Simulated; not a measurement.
# InSe: band-structure calculation (part 1 of 2)

InSe (slab, 4 atoms in the cell), computed with DFT HSE06+D3(BJ), scalar-relativistic, plane waves, PAW, no spin polarisation (unnamed code).

The structure derives from a Materials Project entry. Figures and captions count atoms from 1; the log counts them from 0 in places.

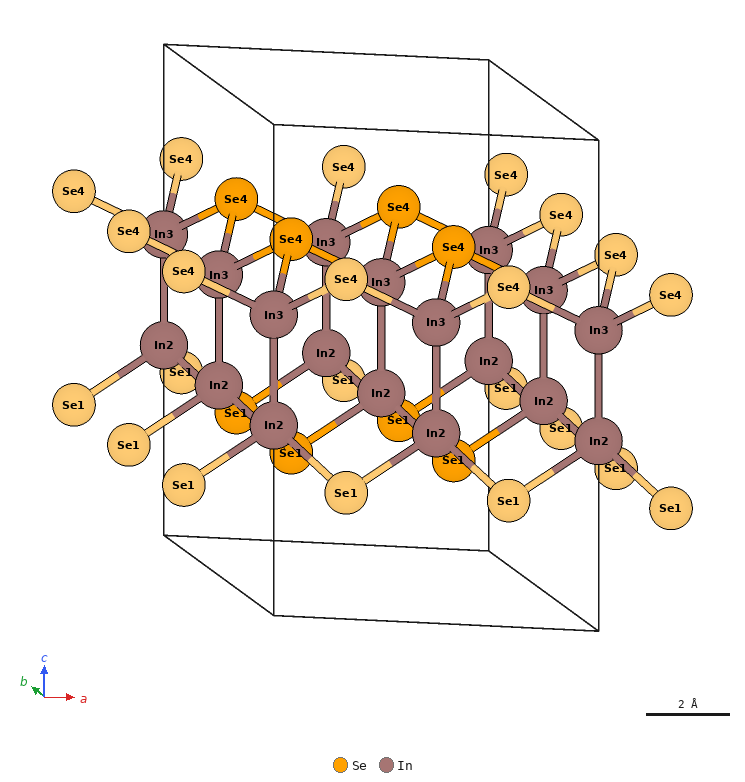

*The structure as given in the input (ball-and-stick view of the 2 × 2 repeat of the cell, with the vacuum cut short, seen slightly off an axis; neighbours outside the cell are drawn fainter; atoms are numbered from 1 in the order of the input). An atom can appear more than once, as a periodic image.*

The input:
```yaml
crystal:
  lattice:
    - [4.0266320832, 0.0, 0.0]
    - [-2.0133160416, 3.4871656757, 0.0]
    - [0.0, 0.0, 36.7225710414]
  atoms:
    - { symbol: Se, position: [0.3333333333, 0.6666666667, 0.4266735149] }
    - { symbol: In, position: [0.0, 0.0, 0.4619505949] }
    - { symbol: In, position: [0.0, 0.0, 0.5380494051] }
    - { symbol: Se, position: [0.3333333333, 0.6666666667, 0.5733264851] }
  periodic: [true, true, false]
basis:
  ecutwfc: 420
kpoints:
  mp_grid: { grid: [6, 6, 1] }
  band_path:
    path:
      - [0, 0, 0]
      - [0.5, 0, 0]
      - [0.3333333333333, 0.3333333333333, 0]
      - [0, 0, 0]
    npoints: 3
hamiltonian:
  xc: hse06
  dispersion: d3bj
scf:
  occupations: { method: gaussian, width: 0.02 }
output:
  forces: true
  stress: true
  eigenvalues: true
  populations: true
  write_density: true
  write_potential: true
  elf: true
  volumetric_format: npy
```

Machine: 2 threads of Intel Xeon (Granite Rapids), 64 GiB of memory available, shared host.

Run as:
```bash
dft run input.yaml --threads 2 --pin off --max-ram 5120MiB --backend cpu --events-out ev --progress --plain --runs-dir out
```

The program's output:
```
Warning: output.stress: scf.convergence.dr2_threshold = 1e-7 eV (the SCF's general default) is looser than the 4e-10 eV advised for a printed stress (1e-10 eV for each atom of the cell: 4). What an SCF threshold leaves in a stress goes as its square root, and in the free energy as the threshold itself, and one threshold admits the most on a small cell: of the crystals measured, under no hybrid functional and no lock of the moments, on runs that ended without the residual-converged pass, on stresses that held no estimate of that error, the worst erred by over 100 MPa in a component at 1e-7 eV an atom and by under 5 at 1e-10. Set scf.convergence.dr2_threshold to 4e-10 eV or tighter. The threshold is an SCF's pass mark: one that does not reach it within its budget of iterations ends unconverged, or closes short of it on a stop that the run arms, and scf.convergence.dr2_threshold's page says what that costs each kind of run
Warning: output.stress: scf.exx.energy_threshold = 1e-6 eV is looser than the 4e-8 eV advised for a stress under a hybrid functional (1e-8 eV for each atom of the cell: 4). Every SCF of the exchange loop can meet its threshold on dr2 while the loop round them stops early: no threshold on dr2 bounds what that leaves in the stress. Set scf.exx.energy_threshold to 4e-8 eV or tighter. The threshold is the loop's pass mark: a loop that does not reach it within its budget of cycles ends unconverged, and scf.exx.energy_threshold's page has the law
Engine: dft, x86_64-unknown-linux-gnu
Pseudopotentials: kind: paw
Pseudopotential: Se, paw, valence charge 16, recommended cutoff 420 eV (normal), Se.paw
Pseudopotential: In, paw, valence charge 13, recommended cutoff 420 eV (normal), In.paw
Functional definition: HSE06
  parameter a = 0.25
  parameter omega = 0.11/bohr
  exchange = pbe_x - a*pbe_x_sr(omega) + a*exact_x_sr(omega)
  correlation = pbe_c
Crystal: 4 atoms, lattice volume = 515.641 Å³
Basis set: ecut = 420 eV, 10107 PW (Γ), exchange–correlation on 54×54×500 points (8 copies of the dense FFT grid, shifted against one another)
Bands: 35, of which v1, the nominal top of the filled ones, is band 29 counted from 1 (28 counted from 0)
Symmetry: 12 space group operations
Space group: P-6m2 (ITA 187), of the structure as read, at distance tolerance 8.0e-5 Å
k-points: 7 of 36 (time reversal used)
Non-local potential: Se, projectors of the file, l = 0: 2, l = 1: 2, l = 2: 3, l = 3: 1
Non-local potential: In, projectors of the file, l = 0: 2, l = 1: 2, l = 2: 2, l = 3: 2
PAW form: soft (Blöchl's): semilocal exchange-correlation on the pseudo side does not see the compensation charge
PAW frozen core: Se, regenerated for the run's functional, and the local potential with it (the file was generated under x = pbe(κ = 0.804, μ = 0.2195149727645171), c = pbe(β = 0.06672455060314922))
PAW frozen core: In, regenerated for the run's functional, and the local potential with it (the file was generated under x = pbe(κ = 0.804, μ = 0.2195149727645171), c = pbe(β = 0.06672455060314922))
PAW one-centre angular grid: Se, 590 points (default); XC on 64 Gauss nodes
PAW one-centre angular grid: In, 590 points (default); XC on 64 Gauss nodes
Initial density: superposition of atomic densities (neutral atoms: chi_scale 0, normalization atom), corrected by the library's trained network
Initial wavefunctions: pseudopotential atomic-orbital guess
Functional: x = pbe(κ = 0.804, μ = 0.2195149727645171), c = pbe(β = 0.06672455060314922), warm-up for x = pbe(κ = 0.804, μ = 0.2195149727645171) + 0.25 (exact − pbe) at short range (hse, ω = 0.20786987370883472 Å⁻¹), c = pbe(β = 0.06672455060314922); HSE06 as pw.x's `hse` composes it (authors' and Libxc's form: `xc: wpbeh`)
SCF iter   1: F=—  HF=-22137.086128 eV  |F-HF|=—  |Δ(HF+E_count)|=         —  Δρ=1.06e-3  dr2=1.45e-2  ethr=1.77e-3  ⟨swp⟩=11.9  Hψ=1060  notcnv=1
preconditioner: auto → none  [insulator: Δε(μ)=1.634 eV  Ē_g=13.874 eV  σ=0.020 eV  W_gap=1.00  n_scr=64 (ndim 8)  ℏωp=10.1 eV  f_vac=0.756  D(μ)=0.00/eV (n_scr^D=0)]
SCF iter   2: F=—  HF=-22137.089674 eV  |F-HF|=—  |Δ(HF+E_count)|=   3.55e-3  Δρ=8.43e-4  dr2=2.59e-2  ethr=2.49e-5  ⟨swp⟩=7.0  Hψ=794  notcnv=0  defer=7
iter 3 solved again at ethr=2.03e-6 eV; its pass at ethr=2.49e-5 eV (dr2=1.18e-3 eV) is discarded
SCF iter   3: F=—  HF=-22137.085396 eV  |F-HF|=—  |Δ(HF+E_count)|=   4.28e-3  Δρ=2.57e-4  dr2=1.23e-3  ethr=2.03e-6  ⟨swp⟩=4.6  Hψ=1188  notcnv=0  defer=5
SCF iter   4: F=-22137.085385 eV  HF=-22137.085333 eV  |F-HF|=5.14e-5  |Δ(HF+E_count)|=   6.26e-5  Δρ=1.02e-4  dr2=5.21e-5  ethr=2.03e-6  ⟨swp⟩=4.1  Hψ=542  notcnv=0  defer=6
SCF 1 stopped early in 4 iterations: F = -22137.085385 eV  dr2 = 5.21e-5
  greatest PAW one-centre occupation: 1.000 electrons in one spin orbital (limit 2), on the Se atom at site 3 (counted from 0), in its partial waves of l = 2
Initial density: handed on by an earlier stage of this run
Initial wavefunctions: those handed on with the density
Functional: x = pbe(κ = 0.804, μ = 0.2195149727645171) + 0.25 (exact − pbe) at short range (hse, ω = 0.20786987370883472 Å⁻¹), c = pbe(β = 0.06672455060314922); HSE06 as pw.x's `hse` composes it (authors' and Libxc's form: `xc: wpbeh`)
Exchange kernel: α = 0.2500, screened, ω = 0.2079 Å⁻¹, Wigner–Seitz truncation, v(0) = 1046.7939 eV·Å³, q-mesh 6×6×1, nearest image of the exchange supercell L = 24.16 Å, pair-density grid 20×20×160, without the augmentation charges, whose exchange is taken in its separable form by FFT convolution over the k-point mesh (sized by the pseudopotential files, 24×24×250 at the most), smooth part of the exact exchange by density-matrix convolution
Frozen-core exchange: fock
SCF iter   1: F=—  HF=-22148.109048 eV  |F-HF|=—  |Δ(HF+E_count)|=         —  Δρ=2.56e-3  dr2=3.97e-2  ethr=8.99e-7  ⟨swp⟩=17.3  Hψ=1435  notcnv=1
preconditioner: auto → none  [insulator: Δε(μ)=2.363 eV  Ē_g=15.760 eV  σ=0.020 eV  W_gap=1.00  n_scr=64 (ndim 8)  ℏωp=10.1 eV  f_vac=0.756  D(μ)=0.00/eV (n_scr^D=0)]
SCF iter   2: F=—  HF=-22148.099534 eV  |F-HF|=—  |Δ(HF+E_count)|=   9.51e-3  Δρ=1.41e-3  dr2=3.72e-2  ethr=8.99e-7  ⟨swp⟩=6.7  Hψ=1026  notcnv=0  defer=6
SCF iter   3: F=—  HF=-22148.094355 eV  |F-HF|=—  |Δ(HF+E_count)|=   5.18e-3  Δρ=6.97e-4  dr2=9.48e-3  ethr=8.99e-7  ⟨swp⟩=7.4  Hψ=1032  notcnv=0  defer=4
SCF iter   4: F=—  HF=-22148.107929 eV  |F-HF|=—  |Δ(HF+E_count)|=   1.36e-2  Δρ=6.87e-4  dr2=3.76e-3  ethr=8.99e-7  ⟨swp⟩=4.3  Hψ=927  notcnv=0
SCF iter   5: F=—  HF=-22148.107231 eV  |F-HF|=—  |Δ(HF+E_count)|=   6.98e-4  Δρ=3.24e-4  dr2=7.24e-4  ethr=8.99e-7  ⟨swp⟩=4.3  Hψ=546  notcnv=0
SCF iter   6: F=—  HF=-22148.107113 eV  |F-HF|=—  |Δ(HF+E_count)|=   1.18e-4  Δρ=6.58e-5  dr2=7.19e-5  ethr=8.99e-7  ⟨swp⟩=3.3  Hψ=475  notcnv=0  defer=1
SCF iter   7: F=—  HF=-22148.107530 eV  |F-HF|=—  |Δ(HF+E_count)|=   4.16e-4  Δρ=7.83e-5  dr2=1.46e-4  ethr=3.47e-8  ⟨swp⟩=5.0  Hψ=873  notcnv=0
SCF iter   8: F=-22148.107498 eV  HF=-22148.107499 eV  |F-HF|=1.31e-6  |Δ(HF+E_count)|=   3.06e-5  Δρ=1.05e-5  dr2=3.36e-6  ethr=3.47e-8  ⟨swp⟩=4.9  Hψ=628  notcnv=0
SCF 2 stopped early in 8 iterations: F = -22148.107498 eV  dr2 = 3.36e-6
  Residual-converged pass: ⟨swp⟩=5.9  Hψ=833  notcnv=0  max |occ|·‖R‖ = 6.6e-6 eV (tolerance 6.7e-6 eV)  dr2=3.25e-6  dr2_onsite=5.22e-8  max |Δocc| = 0.0e0
hybrid outer 1: dexx = +1.684e-2 eV, tail = 1.00e-4 eV
Exchange kernel: α = 0.2500, screened, ω = 0.2079 Å⁻¹, Wigner–Seitz truncation, v(0) = 1046.7939 eV·Å³, q-mesh 6×6×1, nearest image of the exchange supercell L = 24.16 Å, pair-density grid 20×20×160, without the augmentation charges, whose exchange is taken in its separable form by FFT convolution over the k-point mesh (sized by the pseudopotential files, 24×24×250 at the most), smooth part of the exact exchange by density-matrix convolution
Frozen-core exchange: fock
SCF iter   1: F=—  HF=-22148.107616 eV  |F-HF|=—  |Δ(HF+E_count)|=         —  Δρ=2.63e-5  dr2=5.76e-6  ethr=8.63e-7  ⟨swp⟩=6.1  Hψ=554  notcnv=0
preconditioner: auto → none  [insulator: Δε(μ)=2.413 eV  Ē_g=15.755 eV  σ=0.020 eV  W_gap=1.00  n_scr=64 (ndim 8)  ℏωp=10.1 eV  f_vac=0.756  D(μ)=0.00/eV (n_scr^D=0)]
SCF iter   2: F=—  HF=-22148.107617 eV  |F-HF|=—  |Δ(HF+E_count)|=   1.58e-6  Δρ=1.41e-5  dr2=7.36e-7  ethr=8.09e-9  ⟨swp⟩=4.0  Hψ=768  notcnv=0
SCF iter   3: F=—  HF=-22148.107618 eV  |F-HF|=—  |Δ(HF+E_count)|=   5.96e-7  Δρ=7.04e-6  dr2=1.91e-7  ethr=1.09e-9  ⟨swp⟩=4.0  Hψ=575  notcnv=0  defer=1
SCF iter   4: F=—  HF=-22148.107618 eV  |F-HF|=—  |Δ(HF+E_count)|=   2.22e-8  Δρ=2.08e-6  dr2=1.51e-8  ethr=2.95e-10  ⟨swp⟩=4.4  Hψ=566  notcnv=0  defer=6
SCF iter   5: F=—  HF=-22148.107618 eV  |F-HF|=—  |Δ(HF+E_count)|=   1.82e-8  Δρ=6.28e-7  dr2=6.15e-9  ethr=2.23e-11  ⟨swp⟩=5.7  Hψ=731  notcnv=0  defer=5
SCF iter   6: F=-22148.107618 eV  HF=-22148.107618 eV  |F-HF|=2.00e-10  |Δ(HF+E_count)|=   1.59e-9  Δρ=1.22e-7  dr2=1.60e-10  ethr=1.00e-11  ⟨swp⟩=4.0  Hψ=498  notcnv=0  defer=2
SCF 3 converged in 6 iterations: F = -22148.107618 eV  dr2 = 1.60e-10
  Residual-converged pass: ⟨swp⟩=4.3  Hψ=764  notcnv=0  max |occ|·‖R‖ = 6.2e-7 eV (tolerance 6.3e-7 eV)  dr2=1.14e-10  dr2_onsite=2.65e-11  max |Δocc| = 0.0e0
```

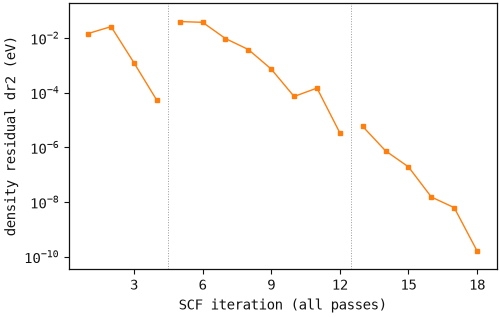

*Convergence of the self-consistent field: density residual dr2 against the SCF iteration. The run starts with a semilocal functional; after that each stretch between dotted lines is one SCF of the hybrid functional between two exact rebuilds of the exchange operator by the outer loop. Early passes are stopped at a loose threshold.*

The passes take 4, 8 and 6 iterations.

The HSE06+D3(BJ) single point behind this (4 atoms in its input) took 13 min of wall time on 2 threads of Intel Xeon 6975P-C (Granite Rapids). The machine was shared, and the unnamed code was a development build.
